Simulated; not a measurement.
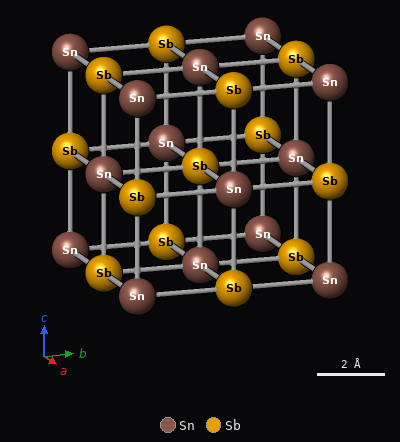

Figure 1. The structure as given in the input (ball-and-stick view of the cell 4 times as large as that of the calculation, set on its symmetry axes, seen slightly off an axis).

**Single-point calculation, with input and output: SnSb**

System: SnSb (2 atoms in the cell).
Method: DFT r2SCAN, scalar-relativistic, plane waves, PAW, no spin polarisation.

The structure derives from an entry of the Crystallography Open Database.

### Input
```yaml
crystal:
  lattice:
    - [0.0, 3.065, 3.065]
    - [3.065, 0.0, 3.065]
    - [3.065, 3.065, 0.0]
  atoms:
    - { symbol: Sn, position: [0.0, 0.0, 0.0] }
    - { symbol: Sb, position: [0.5, 0.5, 0.5] }
basis:
  ecutwfc: 500
kpoints:
  mp_grid: { grid: [6, 6, 6] }
hamiltonian:
  xc: r2scan
scf:
  occupations: { method: gaussian, width: 0.1 }
output:
  forces: true
  stress: true
  eigenvalues: true
```

Machine: 1 thread of an Arm (aarch64) CPU, shared host.

Command:
```bash
dft run input.yaml --threads 1 --pin off --max-ram 1228MiB --backend cpu --events-out ev --progress --plain --runs-dir out
```

### What the program printed
```
Engine: dft, aarch64-unknown-linux-gnu
Pseudopotentials: kind: paw
Pseudopotential: Sn, paw, valence charge 14, recommended cutoff 500 eV (meta_gga), Sn.paw
Pseudopotential: Sb, paw, valence charge 15, recommended cutoff 500 eV (meta_gga), Sb.paw
Functional definition: r2SCAN
  parameter k0 = 0.174
  parameter k1 = 0.065
  parameter a1 = 4.9479
  exchange = r2scan_x(k0 = k0, k1 = k1, a1 = a1)
  correlation = r2scan_c
Crystal: 2 atoms, lattice volume = 57.587 Å³
Basis set: ecut = 500 eV, 1459 PW (Γ), exchange–correlation on 128×128×128 points (64 copies of the dense FFT grid, shifted against one another)
Bands: 19, of which v1, the nominal top of the filled ones, is band 15 counted from 1 (14 counted from 0)
Symmetry: 48 space group operations
Space group: Fm-3m (ITA 225), of the structure as read, at distance tolerance 3.9e-5 Å
k-points: 16 of 216
Non-local potential: Sn, projectors of the file, l = 0: 2, l = 1: 2, l = 2: 2, l = 3: 2
Non-local potential: Sb, projectors of the file, l = 0: 2, l = 1: 2, l = 2: 2, l = 3: 2
PAW form: soft (Blöchl's): semilocal exchange-correlation on the pseudo side does not see the compensation charge
PAW frozen core: Sn, regenerated for the run's functional (the file was generated under x = pbe(κ = 0.804, μ = 0.2195149727645171), c = pbe(β = 0.06672455060314922))
PAW frozen core: Sb, regenerated for the run's functional (the file was generated under x = pbe(κ = 0.804, μ = 0.2195149727645171), c = pbe(β = 0.06672455060314922))
PAW one-centre angular grid: Sn, 590 points (default); XC on 249 of its mesh's 2787 points in the sphere
PAW one-centre angular grid: Sb, 590 points (default); XC on 160 Gauss nodes
Initial density: superposition of atomic densities (neutral atoms: chi_scale 0, normalization atom), corrected by the library's trained network
Initial wavefunctions: pseudopotential atomic-orbital guess
Functional: x = r2scan, c = r2scan; τ floored in thin density (d = 2e-4 eV/Å³)
SCF iter   1: F=—  HF=-12537.705662 eV  |F-HF|=—  |Δ(HF+E_count)|=         —  Δρ=5.21e-3  dr2=5.55e-3  dr2_τ=1.09e-3  ethr=1.77e-3  ⟨swp⟩=6.4  Hψ=1568  notcnv=0
preconditioner: auto → none  [insulator: Δε(μ)=0.208 eV  Ē_g=9.427 eV  σ=0.100 eV  W_gap=0.63  n_scr=14 (ndim 8)  ℏωp=14.7 eV  f_vac=0.000  D(μ)=1.45/eV (n_scr^D=14)  ε∞_Penn≈3.4]
SCF iter   2: F=—  HF=-12537.720919 eV  |F-HF|=—  |Δ(HF+E_count)|=   1.53e-2  Δρ=2.07e-3  dr2=9.79e-4  dr2_τ=2.27e-5  ethr=1.91e-5  ⟨swp⟩=2.0  Hψ=723  notcnv=0  defer=6
SCF iter   3: F=—  HF=-12537.721389 eV  |F-HF|=—  |Δ(HF+E_count)|=   4.71e-4  Δρ=6.75e-4  dr2=1.13e-4  dr2_τ=8.39e-6  ethr=3.37e-6  ⟨swp⟩=2.9  Hψ=541  notcnv=0  defer=6
SCF iter   4: F=—  HF=-12537.721378 eV  |F-HF|=—  |Δ(HF+E_count)|=   1.15e-5  Δρ=1.00e-4  dr2=2.94e-6  dr2_τ=1.28e-7  ethr=3.89e-7  ⟨swp⟩=2.1  Hψ=432  notcnv=0  defer=6
SCF iter   5: F=—  HF=-12537.721375 eV  |F-HF|=—  |Δ(HF+E_count)|=   2.82e-6  Δρ=3.23e-5  dr2=5.68e-7  dr2_τ=1.35e-8  ethr=1.01e-8  ⟨swp⟩=2.0  Hψ=529  notcnv=0  defer=6
SCF iter   6: F=-12537.721375 eV  HF=-12537.721375 eV  |F-HF|=1.98e-9  |Δ(HF+E_count)|=   1.52e-7  Δρ=7.33e-6  dr2=1.73e-8  dr2_τ=4.61e-10  ethr=3.45e-10  ⟨swp⟩=5.9  Hψ=1560  notcnv=0
SCF 1 converged in 6 iterations: F = -12537.721375 eV  dr2 = 1.73e-8
  greatest PAW one-centre occupation: 0.993 electrons in one spin orbital (limit 2), on the Sb atom at site 1 (counted from 0), in its partial waves of l = 2
```

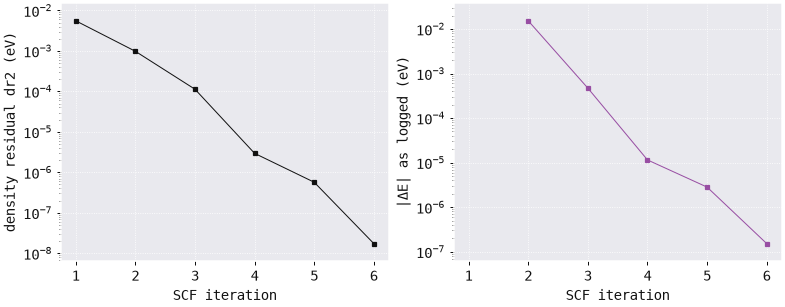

Figure 2. Convergence of the self-consistent field: density residual dr2 and size of the energy change against the SCF iteration. The residual falls at every step.

```
SCF converged after 6 iterations
Free energy (F): -12537.721375 eV
Harris-Foulkes:  -12537.721375 eV  (|F-HF|=1.98e-9)
Internal energy: -12537.714059 eV  (E = F + TS)
E sigma→0 (E₀):  -12537.717717 eV
Entropy (-TS):   -0.007316 eV (-3.658 meV/atom)
Fermi energy:    9.800236 eV
--- Per-component energies (eV) ---
  E_band       = -273.417363
  E_kinetic    = 392.386484
  E_local      = -2456.080151  (includes V_loc(G=0)·N_el)
  E_nonlocal   = 330.637165
  E_hartree    = 1262.294400
  E_xc         = -501.835834
  E_vxc        = -206.920894  (∫ρ·V_xc dr)
  E_paw        = -8761.697955  (= ΣΔE_a)
  E_vpaw       = -871.511684  (= ΣTr[D̂ρ^β])
  E_aug_tail   = -0.000001  (compensation charges beyond the density's cutoff)
  E_vtau       = 13.484025  (kinetic-family band-sum trace: ∫τ·v_τ [+ j·A + Jᵃ·Aᵃ] dr)
  E_ewald      = -2804.659524
  E_core_change = 1.241357  (= ΣΔE_core)
  E_smearing   = -0.007316  (= −TS)
  E_closure    = 0.000000  (closes the sum)
  Σ components = -12537.721375   (vs F -12537.721375, Δ=0.00e0)
--- Forces (eV/Å), atoms counted from 1 ---
  atom   1  Sn    -0.00000000     0.00000000     0.00000000
  atom   2  Sb     0.00000000    -0.00000000    -0.00000000
  max |Σ_I F_I| component: 7.76e-29 eV/Å
--- Stress (GPa, compression-positive) ---
        0.078260       0.000000      -0.000000
        0.000000       0.078260      -0.000000
        0.000000      -0.000000       0.078260
  P = ⅓ Tr σ = 0.0783 GPa (0.783 kbar)
--- Band table (eV; the first three rows and the last of 16) ---
  k-point 0: bands = ["-19.6304", "-19.6304", "-19.6149", "-19.6149", "-19.6149", "-12.1917", "-12.1917", "-12.1806", "-12.1806", "-12.1806", "-2.2786", "7.8131", "9.0569", "9.0569", "9.0569", "14.8255", "14.8255", "14.8255", "15.7754"]
  k-point 1: bands = ["-19.6297", "-19.6297", "-19.6145", "-19.6140", "-19.6140", "-12.1953", "-12.1953", "-12.1804", "-12.1786", "-12.1786", "-1.9498", "5.7249", "9.1173", "9.1173", "10.4487", "13.5033", "13.5033", "13.9040", "15.7844"]
  k-point 2: bands = ["-19.6284", "-19.6284", "-19.6135", "-19.6119", "-19.6119", "-12.2030", "-12.2030", "-12.1799", "-12.1741", "-12.1741", "-0.9970", "3.1919", "9.3843", "9.3843", "11.1842", "11.8040", "11.8040", "12.6172", "17.4156"]
  k-point 15: bands = ["-19.6311", "-19.6270", "-19.6147", "-19.6104", "-19.6083", "-12.2183", "-12.1934", "-12.1815", "-12.1710", "-12.1653", "0.7164", "3.0819", "5.0172", "6.0996", "9.3654", "13.7322", "14.4689", "17.7363", "17.9423"]
```

### Summary

| quantity | value |
| --- | --- |
| outcome | converged |
| space group (tolerance 0.01 Å) | Fm-3m (225) |
| electrons treated | 29 |
| free energy | −12537.7214 eV |
| Fermi energy | 9.800 eV |
| gap on the k-point mesh | none (metallic) |
| pressure | 0.08 GPa |
| largest force (length of the vector) | under 0.001 eV/Å |
| wall time | 3.9 s |
| peak memory | 0.45 GiB |
